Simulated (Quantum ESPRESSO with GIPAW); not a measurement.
# BeF₂: ¹⁹F shift tensor and powder pattern

BeF₂ (space group P6₂22, No. 180). GIPAW with PBEsol, as programmed for Quantum ESPRESSO, gave the shielding tensors, after the atoms had been relaxed in the given cell. Shifts (zero: CFCl₃) follow from the shieldings by a line fitted to 14 measured values of other solids, which scatter about it by 7.1 ppm. The plot shows what the F site would give in a powder that doesn't spin, from the shielding tensor alone; couplings to other nuclei are left out, and 0.81 ppm of broadening is added. The tensor is scaled by the slope of the line, as the shift is.

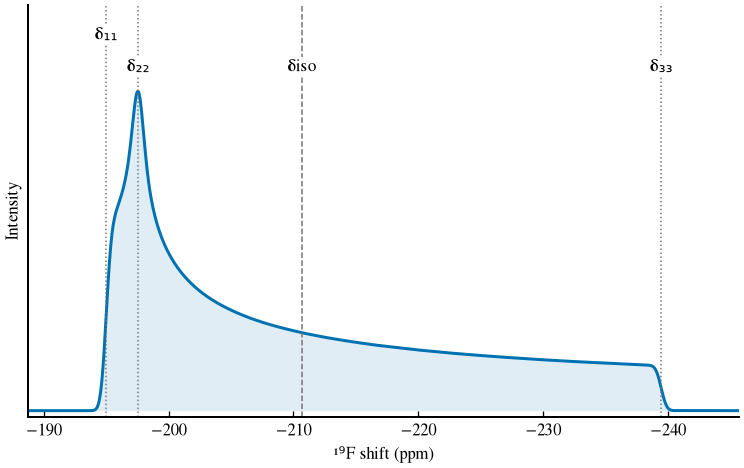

Each F atom has two Be at 1.56 Å. The pattern's two ends give δ₁₁ = −195.0 ppm and δ₃₃ = −239.5 ppm, its peak δ₂₂ = −197.6 ppm. The span is 44.5 ppm and the skew 0.88. Fast spinning at the magic angle would gather all this into one line at the mean, −210.7 ppm.

Unless a measurement is named, the values are calculated.

Wall times in the study that this comes from, which may hold more runs than are used here (PBEsol, BeF2, 9 atoms, k-mesh 3×3×3, cutoff 55 Ry), all on 4 MPI ranks of Arm Neoverse V2, shared host:

| program | run | wall time |
| --- | --- | --- |
| Quantum ESPRESSO's pw.x | SCF | 12 s |
| Quantum ESPRESSO's gipaw.x | NMR shieldings | 1.8 min |

Each time is that of one step. Some steps read the files of earlier runs, which need not all be listed here.

[This study's Quantum ESPRESSO runs used a patched development version (8.0dev).]
